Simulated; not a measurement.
**WS₂: a line through a two-coordinate scan**

One line of a two-coordinate grid on WS2 (P-6m2, No. 187; 3 atoms in the cell): lattice constant a (and b) is varied, at lattice constant c = 17.70 Å.

Method: DFT PBE+D3(BJ), scalar-relativistic, plane waves, PAW.

2 further runs of the same task are left out: 2 set aside as unsound or not needed.

### Step 1. Starting point

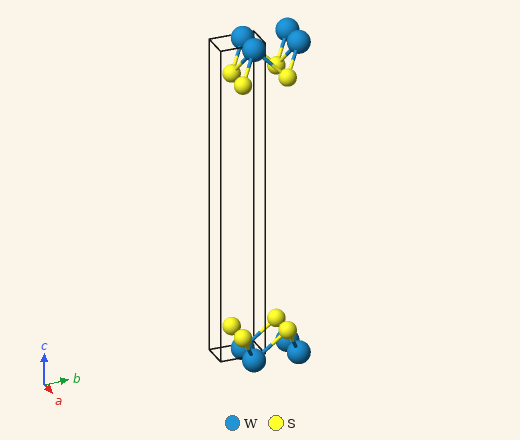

Start, viewed slightly off an axis; tungsten blue, sulfur yellow. 2×2×1 cells are drawn. Atoms on the faces are drawn again on the opposite ones.

As a file:

```cif
data_structure
_symmetry_space_group_name_H-M 'P-6m2'
_symmetry_Int_Tables_number 187
_cell_length_a 3.1597
_cell_length_b 3.1597
_cell_length_c 16.9395
_cell_angle_alpha 90.000
_cell_angle_beta 90.000
_cell_angle_gamma 120.000
_cell_volume 146.46
loop_
_atom_site_label
_atom_site_type_symbol
_atom_site_symmetry_multiplicity
_atom_site_Wyckoff_symbol
_atom_site_fract_x
_atom_site_fract_y
_atom_site_fract_z
_atom_site_occupancy
W1 W 1 c 0.33333 0.66667 0.00000 1
S1 S 2 i 0.66667 0.33333 0.90696 1
```

It goes back to an entry of the Materials Project, which need not be the stable form.

It is the result of an earlier relaxation at this level (volume 48.82 Å³/atom; gap on the mesh: 1.92 eV).

### Step 2. Plan of the line

The energy is mapped over the lattice constants a and c of the conventional cell.

First coordinate, lattice constant a (and b): 5 values from 2.938 to 3.381 Å. Second coordinate, lattice constant c: 5 values from 15.41 to 18.46 Å.

Relaxed at each point: the atoms inside the fixed cell. Energies count from the relaxed crystal. Points are written as (first, second).

### Step 3. Point (2.938 Å, 17.70 Å)

input.yaml reads:

```yaml
crystal:
  lattice:
    - [2.9385, 0.0, 0.0]
    - [-1.46925, 2.544815649, 0.0]
    - [0.0, 0.0, 17.7017]
  atoms:
    - { symbol: W, position: [0.3333333333, 0.6666666667, 0.0] }
    - { symbol: S, position: [0.6666666667, 0.3333333333, 0.9069626068] }
    - { symbol: S, position: [0.6666666667, 0.3333333333, 0.0930373932] }
basis:
  ecutwfc: 420
kpoints:
  mp_grid: { grid: [12, 12, 2] }
hamiltonian:
  xc: pbe
  dispersion: d3bj
scf:
  occupations: { method: gaussian, width: 0.05 }
output:
  forces: true
  stress: true
  eigenvalues: true
relax:
  adjacent_minimum: "off"
  f_tol: 0.01
  max_steps: 30
```

Command:

```console
$ dft run input.yaml --threads 1 --pin off --max-ram 2048MiB --backend cpu --events-out ev --progress --plain --runs-dir out
```

Output, shortened:

```text
Warning: output.stress: scf.convergence.dr2_threshold = 1e-7 eV (the SCF's general default) is looser than the 3e-10 eV advised for a printed stress (1e-10 eV for each atom of the cell: 3). What an SCF threshold leaves in a stress goes as its square root, and in the free energy as the [...]
Warning: RAYON_NUM_THREADS=1 ignored (pool sized by the plan → 1); use --threads N
[...]
Pseudopotentials: kind: paw
Pseudopotential: W, paw, valence charge 14, recommended cutoff 420 eV (normal), W.paw
Pseudopotential: S, paw, valence charge 6, recommended cutoff 420 eV (normal), S.paw
Functional definition: PBE
[...]
Crystal: 3 atoms, lattice volume = 132.372 Å³
Basis set: ecut = 420 eV, 2567 PW (Γ), exchange–correlation on 40×40×240 points (8 copies of the dense FFT grid, shifted against one another)
Bands: 17, of which v1, the nominal top of the filled ones, is band 13 counted from 1 (12 counted from 0)
Symmetry: 12 space group operations
Space group: P-6m2 (ITA 187), of the structure as read, at distance tolerance 5.1e-5 Å
k-points: 38 of 288 (time reversal used)
[...]
SCF iter   1: F=—  HF=-12191.793666 eV  |F-HF|=—  |Δ(HF+E_count)|=         —  Δρ=4.30e-3  dr2=1.49e-2  ethr=1.77e-3  ⟨swp⟩=10.1  Hψ=5076  notcnv=0
[...]
relax step   1: F+E_penalty+E_count = -12191.79643677 eV  Δ(F+E_penalty+E_count) = +0.000e0 eV  max|allowed force component| = 3.095e-1 eV/Å  Δτ_max = 0.0000 Å  (6 SCF iters, dr2 threshold 2.50e-6 eV, accepted)
[...]
relax step   3: F+E_penalty+E_count = -12191.80086465 eV  Δ(F+E_penalty+E_count) = -3.120e-4 eV  max|allowed force component| = 8.636e-5 eV/Å  Δτ_max = 0.0039 Å  (4 SCF iters, dr2 threshold 4.09e-7 eV, accepted)
[...]
relax step   4: F+E_penalty+E_count = -12191.80086473 eV  Δ(F+E_penalty+E_count) = -8.261e-8 eV  max|allowed force component| = 3.637e-5 eV/Å  Δτ_max = 0.0000 Å  (4 SCF iters, accepted)
SCF converged after 4 iterations
Free energy (F): -12191.800865 eV
[...]
E sigma→0 (E₀):  -12191.800865 eV
Fermi energy:    1.925771 eV
[...]
--- Forces (eV/Å), atoms counted from 1 ---
  atom   1  W      0.00000000     0.00000000     0.00000000
  atom   2  S      0.00000000    -0.00000000    -0.00003637
  atom   3  S     -0.00000000    -0.00000000     0.00003637
[...]
--- Stress (GPa, compression-positive) ---
        9.754889       0.000000       0.000000
        0.000000       9.754889       0.000000
        0.000000       0.000000      -0.014493
  P = ⅓ Tr σ = 6.4984 GPa (64.984 kbar)
--- Band table (eV; the first three rows and the last of 38) ---
  k-point 0: bands = ["-72.4403", "-36.9254", "-36.4192", "-36.4192", "-14.3801", "-12.8376", "-6.0339", "-1.8800", "-1.0447", "-1.0447", "-0.0295", "0.4861", "0.4861", "4.6998", "4.6998", "4.8416", "4.8416"]
[...]
--- Relaxed structure (4 steps of the walk, 4 accepted, 0 SCFs on fresh bases) ---
  F+E_penalty+E_count = -12191.80086473 eV   max|allowed force component| = 3.637e-5 eV/Å
  atoms:
    - { symbol: W, position: [0.33333333333333337, 0.6666666666666667, 0.0] }
    - { symbol: S, position: [0.6666666666666667, 0.33333333333333337, 0.9061495345286822] }
    - { symbol: S, position: [0.6666666666666667, 0.33333333333333337, 0.09385046547131776] }
```

Wall time 16 s (1 thread of Intel Xeon 6975P-C (Granite Rapids), shared host); peak memory 0.41 GiB.

The steps of the relaxation:

```
step  energy from step 1 (eV/cell)  largest force component (eV/Å)
   1                        0.0000                          0.3095
   2                       -0.0041                          0.0809
   3                       -0.0044                          0.0001
   4                       -0.0044                          0.0000
```

Step 1 is the start.

On the map this point reads 187 meV/atom.

### Step 4. The run at (3.049 Å, 17.70 Å)

Changes to input.yaml since step 3:

```diff
@@ -2,4 +2,4 @@
   lattice:
-    - [2.9385, 0.0, 0.0]
-    - [-1.46925, 2.544815649, 0.0]
+    - [3.0491, 0.0, 0.0]
+    - [-1.52455, 2.6405980587, 0.0]
     - [0.0, 0.0, 17.7017]
```

Command:

```console
$ dft run input.yaml --threads 1 --pin off --max-ram 2048MiB --backend cpu --events-out ev --progress --plain --runs-dir out
```

Output, shortened:

```text
Warning: output.stress: scf.convergence.dr2_threshold = 1e-7 eV (the SCF's general default) is looser than the 3e-10 eV advised for a printed stress (1e-10 eV for each atom of the cell: 3). What an SCF threshold leaves in a stress goes as its square root, and in the free energy as the [...]
Warning: RAYON_NUM_THREADS=1 ignored (pool sized by the plan → 1); use --threads N
[...]
Pseudopotentials: kind: paw
Pseudopotential: W, paw, valence charge 14, recommended cutoff 420 eV (normal), W.paw
Pseudopotential: S, paw, valence charge 6, recommended cutoff 420 eV (normal), S.paw
Functional definition: PBE
[...]
Crystal: 3 atoms, lattice volume = 142.524 Å³
Basis set: ecut = 420 eV, 2771 PW (Γ), exchange–correlation on 48×48×240 points (8 copies of the dense FFT grid, shifted against one another)
Bands: 17, of which v1, the nominal top of the filled ones, is band 13 counted from 1 (12 counted from 0)
Symmetry: 12 space group operations
Space group: P-6m2 (ITA 187), of the structure as read, at distance tolerance 5.2e-5 Å
[...]
E sigma→0 (E₀):  -12192.231966 eV
Fermi energy:    1.545762 eV
[...]
--- Forces (eV/Å), atoms counted from 1 ---
  atom   1  W      0.00000000     0.00000000     0.00000000
  atom   2  S      0.00000000    -0.00000000    -0.00186921
  atom   3  S      0.00000000     0.00000000     0.00186921
[...]
--- Stress (GPa, compression-positive) ---
        4.164300      -0.000000       0.000000
        0.000000       4.164300       0.000000
        0.000000       0.000000      -0.005622
  P = ⅓ Tr σ = 2.7743 GPa (27.743 kbar)
--- Band table (eV; the first three rows and the last of 38) ---
  k-point 0: bands = ["-73.1396", "-37.5231", "-37.2020", "-37.2020", "-14.5242", "-12.9338", "-6.1649", "-1.9720", "-1.8990", "-1.8990", "-0.5511", "-0.5511", "0.0234", "3.9015", "3.9015", "3.9018", "3.9018"]
[...]
--- Relaxed structure (4 steps of the walk, 4 accepted, 0 SCFs on fresh bases) ---
  F+E_penalty+E_count = -12192.23196570 eV   max|allowed force component| = 1.869e-3 eV/Å
  atoms:
    - { symbol: W, position: [0.3333333333333333, 0.6666666666666666, -6.533170923232634e-20] }
    - { symbol: S, position: [0.6666666666666666, 0.3333333333333333, 0.9086456587033284] }
    - { symbol: S, position: [0.6666666666666666, 0.3333333333333333, 0.09135434129667154] }
```

It took 15 s on 1 thread of Intel Xeon 6975P-C (Granite Rapids), shared host; peak memory 0.43 GiB.

The steps of the relaxation:

```csv
step,energy from step 1 (eV/cell),largest force component (eV/Å)
1,0.0000,0.5849
2,-0.0141,0.2706
3,-0.0176,0.0020
4,-0.0176,0.0019
```

Step 1 is the start.

That is 43 meV/atom from the zero.

### Step 5. Grid point (3.160 Å, 17.70 Å)

Changes to input.yaml since step 4:

```diff
@@ -2,4 +2,4 @@
   lattice:
-    - [3.0491, 0.0, 0.0]
-    - [-1.52455, 2.6405980587, 0.0]
+    - [3.1597167055, 0.0, 0.0]
+    - [-1.5798583527, 2.7363949357, 0.0]
     - [0.0, 0.0, 17.7017]
```

Command:

```console
$ dft run input.yaml --threads 1 --pin off --max-ram 2048MiB --backend cpu --events-out ev --progress --plain --runs-dir out
```

Output, shortened:

```text
Warning: output.stress: scf.convergence.dr2_threshold = 1e-7 eV (the SCF's general default) is looser than the 3e-10 eV advised for a printed stress (1e-10 eV for each atom of the cell: 3). What an SCF threshold leaves in a stress goes as its square root, and in the free energy as the [...]
Warning: RAYON_NUM_THREADS=1 ignored (pool sized by the plan → 1); use --threads N
[...]
Pseudopotentials: kind: paw
Pseudopotential: W, paw, valence charge 14, recommended cutoff 420 eV (normal), W.paw
Pseudopotential: S, paw, valence charge 6, recommended cutoff 420 eV (normal), S.paw
Functional definition: PBE
[...]
Crystal: 3 atoms, lattice volume = 153.053 Å³
Basis set: ecut = 420 eV, 2963 PW (Γ), exchange–correlation on 48×48×240 points (8 copies of the dense FFT grid, shifted against one another)
Bands: 17, of which v1, the nominal top of the filled ones, is band 13 counted from 1 (12 counted from 0)
Symmetry: 12 space group operations
Space group: P-6m2 (ITA 187), of the structure as read, at distance tolerance 5.3e-5 Å
[...]
E sigma→0 (E₀):  -12192.360908 eV
Fermi energy:    1.108197 eV
[...]
--- Forces (eV/Å), atoms counted from 1 ---
  atom   1  W     -0.00000000    -0.00000000     0.00000000
  atom   2  S      0.00000000    -0.00000000    -0.00041590
  atom   3  S      0.00000000    -0.00000000     0.00041590
[...]
--- Stress (GPa, compression-positive) ---
       -0.012144       0.000000       0.000000
        0.000000      -0.012144      -0.000000
        0.000000      -0.000000      -0.009539
  P = ⅓ Tr σ = -0.0113 GPa (-0.113 kbar)
--- Band table (eV; the first three rows and the last of 38) ---
  k-point 0: bands = ["-73.7812", "-38.0757", "-37.8983", "-37.8983", "-14.6802", "-13.0467", "-6.2706", "-2.6663", "-2.6663", "-2.0434", "-1.4188", "-1.4188", "0.0177", "3.0878", "3.0878", "3.2200", "3.2200"]
[...]
--- Relaxed structure (5 steps of the walk, 5 accepted, 0 SCFs on fresh bases) ---
  F+E_penalty+E_count = -12192.36090760 eV   max|allowed force component| = 4.159e-4 eV/Å
  atoms:
    - { symbol: W, position: [0.3333333333333333, 0.6666666666666666, -4.083231827020738e-21] }
    - { symbol: S, position: [0.6666666666666666, 0.3333333333333333, 0.9109725046687552] }
    - { symbol: S, position: [0.6666666666666666, 0.3333333333333333, 0.08902749533124496] }
```

Run time: 23 s. Hardware: 1 thread of Intel Xeon 6975P-C (Granite Rapids), shared host; peak memory 0.44 GiB.

Step by step:

| step | E - E(step 1) (eV/cell) | largest force component (eV/Å) |
| --- | --- | --- |
| 1 | 0.0000 | 1.2860 |
| 2 | -0.0487 | 0.9915 |
| 3 | -0.0941 | 0.0293 |
| 4 | -0.0941 | 0.0294 |
| 5 | -0.0942 | 0.0004 |

Step 1 is the start.

On the map this point reads 0.17 meV/atom.

(Part 1 of 2 ends here.)
